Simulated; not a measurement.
**Single-point calculation of Si₅H₁₃Cl**

System: Si₅H₁₃Cl.
Method: RKS PBE0-D4/def2-TZVPP.

The geometry is a transition state. The reaction was set up to form Si1–Si4 and Cl2–H3 and to break Si1–Cl2 and H3–Si4 (atoms counted from 1 in the order of the input); sticks are drawn by distance alone. The geometry comes from this level: PBE0-D4/def2-TZVP.

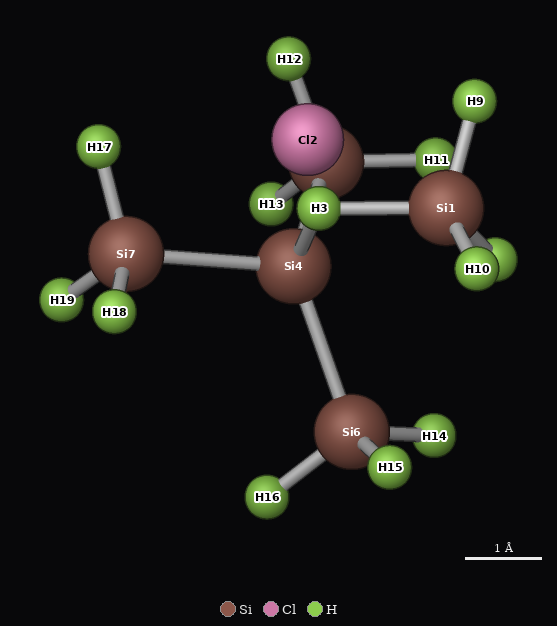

Fig. 1: The input geometry (ball-and-stick view, seen at a tilt; atoms are numbered from 1 in the order of the input).

Input
```yaml
crystal:
  periodic: [false, false, false]
  atoms:
    - {symbol: Si, position_ang: [-0.530103, 1.601716, 1.451969]}
    - {symbol: Cl, position_ang: [-2.507788, 0.006265, 2.047317]}
    - {symbol: H, position_ang: [-1.050400, 0.068068, 0.971066]}
    - {symbol: Si, position_ang: [0.107443, -0.263622, -0.236492]}
    - {symbol: Si, position_ang: [-0.235405, 1.007264, -2.168137]}
    - {symbol: Si, position_ang: [2.330623, -0.390996, 0.481111]}
    - {symbol: Si, position_ang: [-0.989968, -2.337636, -0.323618]}
    - {symbol: H, position_ang: [0.727021, 2.137555, 0.810759]}
    - {symbol: H, position_ang: [-1.591425, 2.525467, 1.015843]}
    - {symbol: H, position_ang: [-0.171718, 1.437514, 2.871162]}
    - {symbol: H, position_ang: [0.286421, 2.383211, -1.975397]}
    - {symbol: H, position_ang: [-1.684847, 1.046386, -2.484792]}
    - {symbol: H, position_ang: [0.498572, 0.348450, -3.280203]}
    - {symbol: H, position_ang: [3.097295, 0.759053, -0.060659]}
    - {symbol: H, position_ang: [2.364314, -0.365480, 1.966607]}
    - {symbol: H, position_ang: [2.923969, -1.663186, -0.008966]}
    - {symbol: H, position_ang: [-2.405926, -2.137818, -0.711895]}
    - {symbol: H, position_ang: [-0.873411, -3.009927, 0.993432]}
    - {symbol: H, position_ang: [-0.294667, -3.152285, -1.359109]}
basis:
  gaussian: {orbitals: def2-TZVPP}
hamiltonian: {xc: pbe0, dispersion: d4}
output: {orbitals: {seedname: orbitals}}
```

Launch command:
```bash
dft run in.yaml --threads 4 --pin off --events-out ev --progress --plain --max-ram 66560MiB --backend cuda --devices 0, --max-vram 37GiB
```

Log
```
Functional definition: PBE0
  name "PBE0"
  cite "Adamo & Barone, J. Chem. Phys. 110, 6158 (1999) doi:10.1063/1.478522"
  cite "Perdew, Burke & Ernzerhof, Phys. Rev. Lett. 77, 3865 (1996) doi:10.1103/PhysRevLett.77.3865"
  parent pbe
  parameter a = 0.25
  parameter kappa = 0.804
  parameter beta = 0.06672455060314922
  exchange = (1 - a)*pbe_x(kappa = kappa, mu = beta*pi^2/3) + a*exact_x
  correlation = pbe_c(beta = beta)
2547 factors; their error is unknown
mean field evaluation 1: about -52100.6646 eV, gradient 1.9e1 eV
mean field evaluation 2: about -52100.9655 eV, gradient 1.8e1 eV
mean field evaluation 4: about -52101.7356 eV, gradient 1.6e0 eV
mean field evaluation 8: about -52101.7414 eV, gradient 1.3e-1 eV
mean field evaluation 16: about -52101.8524 eV, gradient 1.4e-4 eV
mean field -52101.85243028 eV, -1914.7077609089 hartree, gradient 2.1e-5 eV, S^2 0.000000; 0 other end points of the search recorded, 0 dependent functions left out
reference -52101.85248021 eV, -1914.7077627435 hartree; 50, 50 occupied and 384, 384 virtual orbitals, 2547 factors
Total energy: -52102.43743140 eV, -1914.7292593034 hartree
```

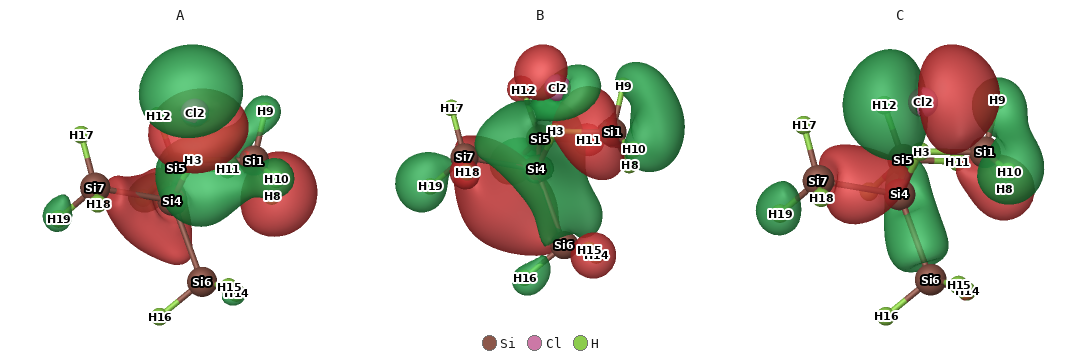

Fig. 2: Three frontier orbitals at ±0.06 Å⁻³ᐟ² (green and red are the two phases). C is the HOMO−1 (−7.65 eV). A is the HOMO (−7.24 eV). B is the LUMO (−1.67 eV). By Hirshfeld shares it lies mainly on Si4 (30 %), Si1 (20 %) and Si7 (10 %). The HOMO–LUMO gap is 5.57 eV between the orbital energies.

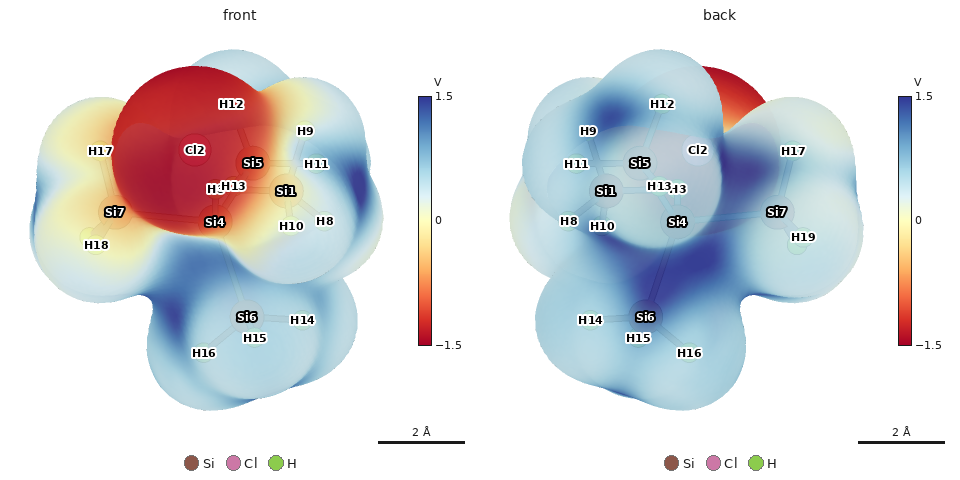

Fig. 3: The molecular electrostatic potential painted on the density surface at 0.002 e/bohr³, seen at a tilt and from behind; red is negative and blue positive.

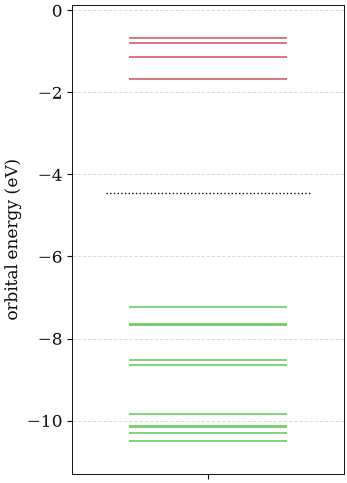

Fig. 4: Orbital energies near the frontier; the dotted line parts filled from empty levels, and levels within 0.02 eV of each other stand side by side. Highest filled −7.24 eV, lowest empty −1.67 eV, 5.57 eV apart.

Key numbers

```json
{"quantity": "outcome", "value": "converged"}
{"quantity": "total energy", "value": "−52102.4374 eV"}
{"quantity": "mean-field energy", "value": "−52101.8525 eV"}
{"quantity": "dispersion energy", "value": "−0.5850 eV"}
{"quantity": "SCF solution under orbital rotations", "value": "stable"}
{"quantity": "HOMO", "value": "−7.24 eV"}
{"quantity": "LUMO", "value": "−1.67 eV"}
{"quantity": "hardware", "value": "4 CPU threads and a GPU, shared host"}
{"quantity": "wall time", "value": "6 s (CPU time 4.8 s)"}
{"quantity": "peak memory", "value": "0.92 GiB"}
```

Hardware: one NVIDIA H100 GPU, with 4 threads of AMD EPYC 7R13. The machine and GPU were shared with other jobs. The program was a development build.
